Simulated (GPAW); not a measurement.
## RbCl (Pm-3m): G0W0 with GPAW, start to end

Wanted: ground state, empty states, screening and self-energy for RbCl (Pm-3m).

Main program and level: GPAW 26.7.0; LDA and many-body steps on it, plane waves.

## 1. The starting structure

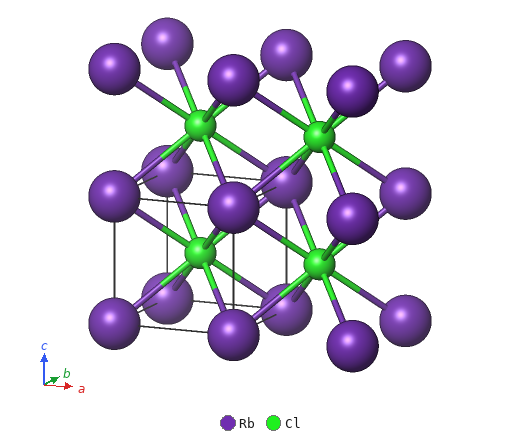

Start, viewed slightly off an axis; rubidium purple, chlorine green. 2×1×2 cells are drawn. Some periodic images of atoms are drawn too.

The cell and positions are those that the Materials Project relaxed with its own functionals (PBE, PBE+U or r2SCAN), kept fixed. This is not the form that RbCl usually takes at ambient conditions.

## 2. Ground state

This step: GPAW 26.7.0; DFT, LDA, plane waves, PAW.

The ground-state density comes first.

File run.py:

```python
import json
import numpy as np
from gpaw.mpi import world
from ase import Atoms
from gpaw import GPAW, PW, FermiDirac

atoms = Atoms(['Rb', 'Cl'],
    cell=[[3.9359705100, 0.0000000000, 0.0000000000],
      [0.0000000000, 3.9359705100, 0.0000000000],
      [0.0000000000, 0.0000000000, 3.9359705100]],
    scaled_positions=[[0.0000000000, 0.0000000000, 0.0000000000],
      [0.5000000000, 0.5000000000, 0.5000000000]],
    pbc=(True, True, True))
calc = GPAW(mode=PW(450),
    xc='LDA',
    kpts={'size': (6, 6, 6), 'gamma': True},
    occupations=FermiDirac(0.001),
    nbands=-7,
    convergence={'density': 1e-6, 'bands': -3},
    maxiter=100,
    txt='gs.txt')
atoms.calc = calc
res = {'energy': atoms.get_potential_energy()}
kpts = calc.get_ibz_k_points()
res['kpts'] = kpts
res['eigenvalues'] = [calc.get_eigenvalues(kpt=k) for k in range(len(kpts))]
res['n_electrons'] = calc.get_number_of_electrons()
calc.write('gs.gpw')

if world.rank == 0:
    with open('result.json', 'w') as f:
        json.dump(res, f, default=lambda x: x.tolist())
```

Run with:

```console
mpirun -n 4 gpaw python run.py
```

Numbers of over 12 decimals in the logs are rounded to 6 here.

What it wrote:

```text
__  _  _
 | _ |_)|_||  |
 |__||  | ||/\| - 26.7.0

Input parameters:
  mode=PW(ecut=450.000000),
  convergence={'density': 1e-06, 'bands': -3},
  kpts=MonkhorstPack(size=(6, 6, 6), gamma=True),
  maxiter=100,
  nbands=-7,
  occupations=Occupations(name='fermi-dirac', width=0.001, fixmagmom=False),
  xc=XC(name='LDA')
  [... matrices ...]
Diagonalizing LCAO Hamiltonian
Converting LCAO to pw mode
   .---------.
  /|         |
 * |         |
 | |         |
 | |   Cl    |
 | .---------.
 |/         /
 Rb--------*

Atoms  # Å, Bohr magnetons
|   | symbol |        x |        y |        z |    initial magnetic moments |
| 0 |     Rb | 0.000000 | 0.000000 | 0.000000 | ( 0.0000,  0.0000,  0.0000) |
| 1 |     Cl | 1.967985 | 1.967985 | 1.967985 | ( 0.0000,  0.0000,  0.0000) |

Unit cell  # Å
| periodic |        x |        y |        z |  lengths |    angles |
|      yes | 3.935971 | 0.000000 | 0.000000 | 3.935971 | 90.000000 |
|      yes | 0.000000 | 3.935971 | 0.000000 | 3.935971 | 90.000000 |
|      yes | 0.000000 | 0.000000 | 3.935971 | 3.935971 | 90.000000 |

Number of symmetries: 48
Symmetry operations  # r_c * U_cc + t_c -> r_c
|    | kind |            matrix            |
|  0 |  E   |  1, 0, 0,  0, 1, 0,  0, 0, 1 |
|  1 |  σ   |  1, 0, 0,  0, 1, 0,  0, 0,-1 |
|  2 |  σ   |  1, 0, 0,  0, 0, 1,  0, 1, 0 |
|  3 |  C4  |  1, 0, 0,  0, 0, 1,  0,-1, 0 |
|  4 |  C4  |  1, 0, 0,  0, 0,-1,  0, 1, 0 |
|  5 |  σ   |  1, 0, 0,  0, 0,-1,  0,-1, 0 |
|  6 |  σ   |  1, 0, 0,  0,-1, 0,  0, 0, 1 |
|  7 |  C2  |  1, 0, 0,  0,-1, 0,  0, 0,-1 |
|  8 |  σ   |  0, 1, 0,  1, 0, 0,  0, 0, 1 |
|  9 |  C2  |  0, 1, 0,  1, 0, 0,  0, 0,-1 |
| 10 |  C3  |  0, 1, 0,  0, 0, 1,  1, 0, 0 |
| 11 |  S6  |  0, 1, 0,  0, 0, 1, -1, 0, 0 |
| 12 |  S6  |  0, 1, 0,  0, 0,-1,  1, 0, 0 |
| 13 |  C3  |  0, 1, 0,  0, 0,-1, -1, 0, 0 |
| 14 |  C4  |  0, 1, 0, -1, 0, 0,  0, 0, 1 |
| 15 |  S4  |  0, 1, 0, -1, 0, 0,  0, 0,-1 |
| 16 |  C3  |  0, 0, 1,  1, 0, 0,  0, 1, 0 |
| 17 |  S6  |  0, 0, 1,  1, 0, 0,  0,-1, 0 |
| 18 |  σ   |  0, 0, 1,  0, 1, 0,  1, 0, 0 |
| 19 |  C4  |  0, 0, 1,  0, 1, 0, -1, 0, 0 |
| 20 |  C2  |  0, 0, 1,  0,-1, 0,  1, 0, 0 |
| 21 |  S4  |  0, 0, 1,  0,-1, 0, -1, 0, 0 |
| 22 |  S6  |  0, 0, 1, -1, 0, 0,  0, 1, 0 |
| 23 |  C3  |  0, 0, 1, -1, 0, 0,  0,-1, 0 |
| 24 |  S6  |  0, 0,-1,  1, 0, 0,  0, 1, 0 |
| 25 |  C3  |  0, 0,-1,  1, 0, 0,  0,-1, 0 |
| 26 |  C4  |  0, 0,-1,  0, 1, 0,  1, 0, 0 |
| 27 |  σ   |  0, 0,-1,  0, 1, 0, -1, 0, 0 |
| 28 |  S4  |  0, 0,-1,  0,-1, 0,  1, 0, 0 |
| 29 |  C2  |  0, 0,-1,  0,-1, 0, -1, 0, 0 |
| 30 |  C3  |  0, 0,-1, -1, 0, 0,  0, 1, 0 |
| 31 |  S6  |  0, 0,-1, -1, 0, 0,  0,-1, 0 |
| 32 |  C4  |  0,-1, 0,  1, 0, 0,  0, 0, 1 |
| 33 |  S4  |  0,-1, 0,  1, 0, 0,  0, 0,-1 |
| 34 |  S6  |  0,-1, 0,  0, 0, 1,  1, 0, 0 |
| 35 |  C3  |  0,-1, 0,  0, 0, 1, -1, 0, 0 |
| 36 |  C3  |  0,-1, 0,  0, 0,-1,  1, 0, 0 |
| 37 |  S6  |  0,-1, 0,  0, 0,-1, -1, 0, 0 |
| 38 |  σ   |  0,-1, 0, -1, 0, 0,  0, 0, 1 |
| 39 |  C2  |  0,-1, 0, -1, 0, 0,  0, 0,-1 |
| 40 |  σ   | -1, 0, 0,  0, 1, 0,  0, 0, 1 |
| 41 |  C2  | -1, 0, 0,  0, 1, 0,  0, 0,-1 |
| 42 |  C2  | -1, 0, 0,  0, 0, 1,  0, 1, 0 |
| 43 |  S4  | -1, 0, 0,  0, 0, 1,  0,-1, 0 |
| 44 |  S4  | -1, 0, 0,  0, 0,-1,  0, 1, 0 |
| 45 |  C2  | -1, 0, 0,  0, 0,-1,  0,-1, 0 |
| 46 |  C2  | -1, 0, 0,  0,-1, 0,  0, 0, 1 |
| 47 |  i   | -1, 0, 0,  0,-1, 0,  0, 0,-1 |

BZ-sampling:
  Number of BZ points: 216
  Number of IBZ points: 20

  Monkhorst-Pack size: [6, 6, 6]
  Monkhorst-Pack shift: [0.083333, 0.083333, 0.083333]

K-points  # in reciprocal-cell coordinates
|     |                                coordinates |     weight |
|   0 | (  0.00000000,   0.00000000,   0.00000000) | 0.00462963 |
|   1 | (  0.16666667,   0.00000000,   0.00000000) | 0.02777778 |
|   2 | (  0.16666667,   0.16666667,   0.00000000) | 0.05555556 |
|   3 | (  0.16666667,   0.16666667,   0.16666667) | 0.03703704 |
|   4 | (  0.33333333,   0.00000000,   0.00000000) | 0.02777778 |
|   5 | (  0.33333333,   0.16666667,   0.00000000) | 0.11111111 |
|   6 | (  0.33333333,   0.16666667,   0.16666667) | 0.11111111 |
|   7 | (  0.33333333,   0.33333333,   0.00000000) | 0.05555556 |
|   8 | (  0.33333333,   0.33333333,   0.16666667) | 0.11111111 |
|   9 | (  0.33333333,   0.33333333,   0.33333333) | 0.03703704 |
| ... |                                            |            |
|  19 | (  0.50000000,   0.50000000,   0.50000000) | 0.00462963 |

Plane wave coefficients: 1357
Cutoff: 450.000000 eV

Spin-components: 1 (collinear spins)
Bands:           15
Projectors:      10
Spin-degeneracy: 2
Datatype:        complex128

  Storage: CPU
  Wave functions: 6_513_600 bytes (1_628_400 per core)
  Projectors: 9_119_040 bytes (2_279_760 per core)
  [... matrices ...]
Parallelization:
  kpt:    4
  domain: 1
  band:   1

Density:
  Valence electrons: 16.0
  Components: 1
  Grid points: [20 20 20]
  Charge: 0.0  # |e|

Potential:
  Grid points: [20 20 20]

species:
  Rb:
    name:    Rubidium
    Z:       37.0
    valence: 9
    core:    28
    charge:  0.0  # [|e|]
    compensation charges:
      type: gauss
      rc: 0.38  # [Å]
      lmax: 2
    cutoffs:
      filter: 2.43  # [Å]
      core: 1.99  # [Å]
    projectors
    | kind |    occ | energy [eV] | rcut [Å] |
    |   4s |  2.000 |     -31.956 |    1.376 |
    |   5s |  1.000 |      -2.362 |    1.376 |
    |   4p |  6.000 |     -16.035 |    1.270 |
    |    p |        |      11.177 |    1.270 |
    |    d |        |       0.000 |    1.217 |

    Using partial waves for Rb as LCAO basis

  Cl:
    name:    Chlorine
    Z:       17.0
    valence: 7
    core:    10
    charge:  0.0  # [|e|]
    compensation charges:
      type: gauss
      rc: 0.25  # [Å]
      lmax: 2
    cutoffs:
      filter: 1.40  # [Å]
      core: 1.49  # [Å]
    projectors
    | kind |    occ | energy [eV] | rcut [Å] |
    |   3s |  2.000 |     -20.688 |    0.794 |
    |   3p |  5.000 |      -8.701 |    0.794 |
    |    s |        |       6.523 |    0.794 |
    |    p |        |      18.511 |    0.794 |
    |    d |        |       0.000 |    0.794 |

    Using partial waves for Cl as LCAO basis

Reference energy: -93525.886344  # eV

eigensolver:
  PPCG
  Converge bands: -3
  niter=2

density mixing:
  MSR1-Mixer
  Pratt-step length: 0.05
  Maximum mixing coefficient: 0.75
  Old densities: 10
  SVD Regularization: 0.005
  Good broyden scale: 1.0
  Trust region scale: 1.0
  Backstep threshold: 4.0
  History deletion threshold: 6.0
  Fourier metric: weight=20.0, sigma=0.015

occupation numbers:
  Fermi-Dirac:
    width: 0.0010  # eV

poisson solver:
  ecut: 3600.000000  # eV

xc functional:
  name: None

Initialization done in: 1.011 s

convergence criteria:
- Maximum integral of absolute [dens]ity change: 1e-06 electrons / valence electron
- Maximum [total energy] change in last 3 cyles: 0.0005 eV / valence electron
- Maximum integral of absolute [eigenst]ate change: 4e-08 eV^2 / valence electron
maximum number of iterations: 100

SCF iterations
|iter     |     time |      energy | eigst |  dens |
|iter:   1|  |   -7.439687 | +1.46 |       |
|iter:   2|  |   -7.390089 | +0.35 | -1.31 |
|iter:   3|  |   -7.176238 | -0.53 | -1.34 |
|iter:   4|  |   -7.171726 | -1.41 | -1.78 |
|iter:   5|  |   -7.171305c| -2.14 | -2.20 |
|iter:   6|  |   -7.171313c| -3.56 | -2.96 |
|iter:   7|  |   -7.171315c| -4.92 | -3.53 |
|iter:   8|  |   -7.171315c| -5.88 | -4.48 |
|iter:   9|  |   -7.171315c| -5.00 | -5.47 |
|iter:  10|  |   -7.171315c| -5.26 | -5.89 |
|iter:  11|  |   -7.171315c| -6.00 | -7.18c|
|iter:  12|  |   -7.171315c| -6.69 | -7.60c|
|iter:  13|  |   -7.171315c| -7.61c| -8.01c|

Converged in 13 steps
SCF loop duration: 1.600 s (0.123 s/step)
Energy contributions relative to reference atoms: (reference = -93525.886344)
  [... matrices ...]
Energy contributions:
  Kinetic:           4.961422
  Coulomb:          -4.918770
  Zero:             -0.026492
  External:          0.000000
  Xc:               -7.187474
  Entropy:          -0.000000
  Spinorbit:         0.000000
  ----------------------------
  Free energy:      -7.171315
  Extrapolated:     -7.171315

dipole moment: (-14.976997, -14.976997, -14.976997)  # |e|*Ang

Fermi level: 2.816
Eigenvalues  # (at kpt = [0.000, 0.000, 0.000])
| band index |      eig [eV] | occ [0-2] |
|          0 |       -23.560 |     2.000 |
|          1 |       -11.415 |     2.000 |
|          2 |        -7.486 |     2.000 |
|          3 |        -7.486 |     2.000 |
|          4 |        -7.486 |     2.000 |
|          5 |         0.812 |     2.000 |
|          6 |         0.812 |     2.000 |
|          7 |         0.812 |     2.000 |
|          8 |         5.436 |     0.000 |
|          9 |         6.837 |     0.000 |
|         10 |         6.837 |     0.000 |
|         11 |        11.745 |     0.000 |
|         12 |        11.745 |     0.000 |
|         13 |        11.745 |     0.000 |
|         14 |        14.602 |     0.000 |

Gap: 4.527 eV
Transition (v -> c):
  (s=0, k=16, n=7, [0.50, 0.50, 0.00]) -> (s=0, k=0, n=8, [0.00, 0.00, 0.00])
Direct/indirect transitions are different
Direct gap: 4.624 eV
Transition at: (s=0, k=0, n=7, [0.00, 0.00, 0.00])
# Writing to gs.gpw (mode='')
  [... matrices ...]
```

It took 4.4 s on 4 MPI ranks of Arm Neoverse V1, shared host; peak memory 0.58 GiB; 17 s of CPU time.

Numbers from this step:

* total energy: -7.171 eV
* gap: 4.527 eV
* k of the valence top: 0.5, 0.5, 0
* k of the conduction bottom: 0, 0, 0
* least direct gap: 4.624 eV

The gap is indirect, with the least direct gap 0.10 eV higher.

## 3. Empty states on the mesh, 4×4×4 mesh, 401 bands

The sums over transitions need many empty states on a uniform mesh; this step solves for them.

File run.py:

```python
import json
import numpy as np
from gpaw.mpi import world
from gpaw import GPAW

calc = GPAW('gs.gpw').fixed_density(kpts={'size': (4, 4, 4), 'gamma': True},
    parallel={'domain': 1, 'band': 1},
    txt='nscf.txt')
calc.diagonalize_full_hamiltonian(nbands=401)
calc.write('full.gpw', mode='all')
res = {}
kpts = calc.get_ibz_k_points()
res['kpts'] = kpts
res['eigenvalues'] = [calc.get_eigenvalues(kpt=k) for k in range(len(kpts))]
res['n_electrons'] = calc.get_number_of_electrons()

if world.rank == 0:
    with open('result.json', 'w') as f:
        json.dump(res, f, default=lambda x: x.tolist())
```

Run with:

```console
mpirun -n 4 gpaw python run.py
```

What it wrote:

```text
Diagonalizing LCAO Hamiltonian
Converting LCAO to pw mode
convergence criteria:
- Maximum integral of absolute [eigenst]ate change: 4e-08 eV^2 / valence electron
maximum number of iterations: 100

SCF iterations
|iter     |     time |      energy | eigst |  dens |
|iter:   1|  |             | +1.49 |       |
|iter:   2|  |             | +0.21 |       |
|iter:   3|  |             | -0.10 |       |
[...]
|iter:   8|  |             | -5.84 |       |
|iter:   9|  |             | -6.88 |       |
|iter:  10|  |             | -7.61c|       |
SCF steps: 10
  __  _  _
 | _ |_)|_||  |
 |__||  | ||/\| - 26.7.0

Input parameters:
  mode=PW(ecut=450.000000),
  convergence={'density': 1e-06, 'bands': -3},
  gpts=array([20, 20, 20]),
  kpts=MonkhorstPack(size=(4, 4, 4), gamma=True),
  maxiter=100,
  nbands=15,
  occupations=Occupations(name='fermi-dirac', width=0.001, fixmagmom=False),
  parallel={'domain': 1, 'band': 1},
  xc=XC(name='LDA')
Matrix size: 1357x1357
# Writing to full.gpw (mode='all')
  [... matrices ...]

timing:  # [seconds]
  Total: 8.843  # ━━━━━━━━━━━━━━━━━━━━━━━━━━━━━━━━━━━━━━━━━━━━━━━━━━━━━━━━━━━
```

It took 13 s on 4 MPI ranks; peak memory 1.2 GiB.

This step gave:

```
gap                                                           : 4.527 eV
k of the valence top                                          : 0.5, 0.5, 0
k of the conduction bottom                                    : 0, 0, 0
least direct gap                                              : 4.624 eV
k points computed                                             : 10
lowest point of the top converged band, above the valence top : 191.7116 eV
```

On this mesh the gap is 4.527 eV.

## 4. Screening and self-energy, 4×4×4 mesh, 182 bands, screening to 120 eV

Now the one-shot GW correction: screening in the RPA, then the self-energy of the levels asked for.

This step: G0W0 on LDA, plane waves, PAW.

File run.py:

```python
import json
import numpy as np
from gpaw.mpi import world
from gpaw.response.g0w0 import G0W0

gw = G0W0('full.gpw',
    filename='gw',
    kpts=[0, 7],
    bands=(6, 10),
    ecut=120,
    nbands=182,
    integrate_gamma='WS',
    ppa=True)
gw.calculate()
res = {mode: {k: v for k, v in r.items() if k != 'sigma_eskwn'}
       for mode, r in gw.all_results.items()}

if world.rank == 0:
    with open('result.json', 'w') as f:
        json.dump(res, f, default=lambda x: x.tolist())
```

Run with:

```console
mpirun -n 4 gpaw python run.py
```

What it wrote:

```text
Using integrator: PointIntegrator
FrequencyGridDescriptor(from 0.000+0.000j to 0.000+27.211j eV, 2 points)
Nonperiodic BCs:  [False False False]
Using integrator: PointIntegrator
FrequencyGridDescriptor(from 0.000+0.000j to 0.000+27.211j eV, 2 points)
Nonperiodic BCs:  [False False False]
  ___  _ _ _
 |   || | | |
 | | || | | |
 |__ ||_____|
 |___|

BZ k-points: Symmetries present (total): 48

  [... matrices ...]
64 k-points: 4 x 4 x 4 Monkhorst-Pack grid + [1/8,1/8,1/8]
10 k-points in the irreducible part of the Brillouin zone
       k-points in crystal coordinates                weights
   0:     0.00000000    0.00000000    0.00000000          1/64
   1:     0.25000000    0.00000000    0.00000000          6/64
   2:     0.25000000    0.25000000    0.00000000         12/64
   3:     0.25000000    0.25000000    0.25000000          8/64
   4:     0.50000000    0.00000000    0.00000000          3/64
   5:     0.50000000    0.25000000    0.00000000         12/64
   6:     0.50000000    0.25000000    0.25000000         12/64
   7:     0.50000000    0.50000000    0.00000000          3/64
   8:     0.50000000    0.50000000    0.25000000          6/64
   9:     0.50000000    0.50000000    0.50000000          1/64

Distributing spins, k-points and bands (1 x 2 x 4) over 4 processes
Number of blocks: 1

Quasi particle states:
k-points (IBZ indices): [0, 7]
Band range: (6, 10)
  [... matrices ...]
Computational parameters:
Plane wave cut-off: 120 eV
Number of bands: 182
Coulomb cutoff: None
Broadening: 0.1 eV

fxc modes: GW
Kernel: RPA
Using Godby-Needs plasmon-pole approximation:
  Fitting energy: i*E0, E0 = 1.000 Hartree
Summing all q:

Calculating screened Coulomb potential
No Coulomb truncation
FrequencyGridDescriptor(from 0.000+0.000j to 0.000+27.211j eV, 2 points)
Removing empty qpoint cache files...

Calculating chi0 body with:
    Ground state adapter containing:
    Number of spins: 1
    Number of kpoints: 64
    Number of irreducible kpoints: 10
    Number of completely occupied states: 8
    Number of partially occupied states: 8
    Occupied states memory: 0.9765625 M / cpu

    Linear response parametrization:
    q_c: [0.0, 0.0, 0.0]
    Number of frequency points: 2
    Planewave cutoff: 120.0
    Number of bands: 182
    Number of planewaves: 179
    Broadening (eta): 1e-06
    comm.size: 4
    kncomm.size: 4
    blockcomm.size: 1

    Memory estimate of potentially large arrays:
        chi0_wGG: 0.977814 M / cpu
Integrating chi0 body.

Symmetries of q_c:
    Direct symmetries (Uq -> q): 48
    Indirect symmetries (TUq -> q): 0
In total 48 allowed symmetries.

  [... matrices ...]
10 groups of equivalent kpoints. 84.375% reduction.

Integral kind: response function
Integrating chi0 head and wings.

Symmetries of q_c:
    Direct symmetries (Uq -> q): 48
    Indirect symmetries (TUq -> q): 0
In total 48 allowed symmetries.

  [... matrices ...]
10 groups of equivalent kpoints. 84.375% reduction.

Integral kind: response function wings

Calculating chi0 body with:
    Ground state adapter containing:
    Number of spins: 1
    Number of kpoints: 64
    Number of irreducible kpoints: 10
    Number of completely occupied states: 8
    Number of partially occupied states: 8
    Occupied states memory: 0.9765625 M / cpu

    Linear response parametrization:
[... the further q-points ...]

Results:
f:      Occupation numbers
eps:     KS-eigenvalues [eV]
vxc:     KS vxc [eV]
exx:     Exact exchange [eV]
sigma:   Self-energies [eV]
dsigma:  Self-energy derivatives
Z:       Renormalization factors
qp:      QP-energies [eV]

k-point 0 (0): (0.000, 0.000, 0.000)                GW
band       f     eps     vxc     exx   sigma  dsigma       Z      qp
                                                                   GW
   6   1.000   0.812 -16.614 -20.778   2.143  -0.270   0.787  -0.779
   7   1.000   0.812 -16.614 -20.778   2.143  -0.270   0.787  -0.779
   8   0.000   5.436 -10.061  -5.418  -3.237  -0.154   0.866   6.653
   9   0.000   6.837  -8.746  -3.985  -3.179  -0.149   0.870   8.212

k-point 1 (7): (0.500, 0.500, 0.000)                GW
band       f     eps     vxc     exx   sigma  dsigma       Z      qp
                                                                   GW
   6   1.000   0.044 -15.788 -20.183   2.290  -0.286   0.778  -1.594
   7   1.000   0.909 -16.642 -20.804   2.137  -0.269   0.788  -0.687
   8   0.000   6.747  -9.054  -4.252  -3.244  -0.152   0.868   8.101
   9   0.000   7.548  -9.753  -4.853  -3.238  -0.159   0.863   8.982
```

Run time: 43 s. Hardware: 4 MPI ranks; peak memory 1.1 GiB; 2.8 min of CPU time.

This step gave:

```
G0W0 gap on the points computed              : 7.340 eV
least direct G0W0 gap on the computed points : 7.432 eV
Z at the valence top                         : 0.7881
Z at the conduction bottom                   : 0.8662
starting gap on the mesh                     : 4.527 eV
k of the valence top                         : 0.5, 0.5, 0
k of the conduction bottom                   : 0, 0, 0
```

The gap on the mesh goes from 4.53 eV to 7.34 eV, a correction of +2.81 eV.

Limits: finite bands, cutoff and mesh; no spin-orbit coupling; coarse k mesh. v1 is the top filled band, c1 the lowest empty one. Levels before and after the correction, in eV, zero at the valence-band top of each column:

```tsv
	conduction bottom	valence top
Kohn-Sham	4.53	0.00
G0W0	7.34	0.00
```

```tsv
	level	energy (eV)
Kohn-Sham	Γ v2-v1	-0.097
Kohn-Sham	Γ c1	4.527
Kohn-Sham	Γ c2	5.927
Kohn-Sham	(0.5 0.5 0) v2	-0.865
Kohn-Sham	(0.5 0.5 0) v1	0.000
Kohn-Sham	(0.5 0.5 0) c1	5.838
Kohn-Sham	(0.5 0.5 0) c2	6.639
G0W0	Γ v2-v1	-0.092
G0W0	Γ c1	7.340
G0W0	Γ c2	8.899
G0W0	(0.5 0.5 0) v2	-0.907
G0W0	(0.5 0.5 0) v1	0.000
G0W0	(0.5 0.5 0) c1	8.788
G0W0	(0.5 0.5 0) c2	9.669
```

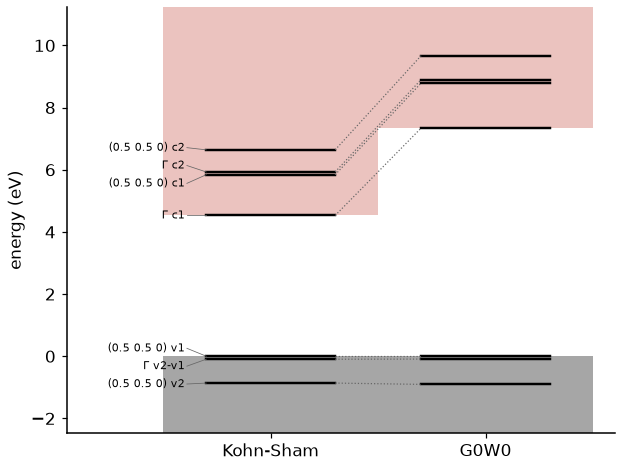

Levels before and after the correction. Shaded: valence and conduction bands.

## 5. Where the time went

Times are wall times on 4 MPI ranks of Arm Neoverse V1, shared host, good to a factor of about two.

```tsv
step	time	share	memory (GiB)
ground state	4.4 s	7 %	0.58
empty states on the mesh	13 s	21 %	1.2
screening and self-energy	43 s	72 %	1.1
```

## 6. Results

| Property | Result |
| --- | --- |
| LDA gap | 4.53 eV, indirect |
| G0W0 gap on the mesh | 7.34 eV |
| GW settings | 4×4×4 mesh, 182 bands, screening to 120 eV, Godby-Needs plasmon pole |
| known limits | not at the basis limit; no spin-orbit coupling; coarse k mesh |

In words: G0W0 moves the gap on the mesh from 4.53 eV to 7.34 eV (+2.81 eV), with Z of 0.79 and 0.87 at the edges. Only 2 of the mesh's irreducible points were corrected, so a valley elsewhere could overtake. The dearest step here is «screening and self-energy». Bands and cutoff are finite, so the gap is not at the basis limit. The miss can reach some tenths of an eV and take either sign; the mesh is an error of its own. These stock PAW sets were not made for GW. In the G0W0 run levels were corrected at 2 k points alone, so a gap called «on the mesh» is the least over those, and an edge elsewhere would be missed. The 4×4×4 mesh is coarse for this cell, which bears on the long-range parts of exchange and screening. The many-body steps are scalar-relativistic: spin-orbit coupling is not in them.

[Paths, hosts, dates, memory and timing lines, banners, echoed tables and standing remarks are left out of the program output.]

[Logs are printed without paths, hosts, clocks, repeated set-up lines and the standing remarks that a program may print on its own settings, such as how far it seeks lower states.]

[Runs of the session that timed out or met a known fault of the program may be left out.]

[Hosts, paths, dates, database ids (printed as entryN), source tags and the programs' standing remarks are cut or masked in the printed files.]
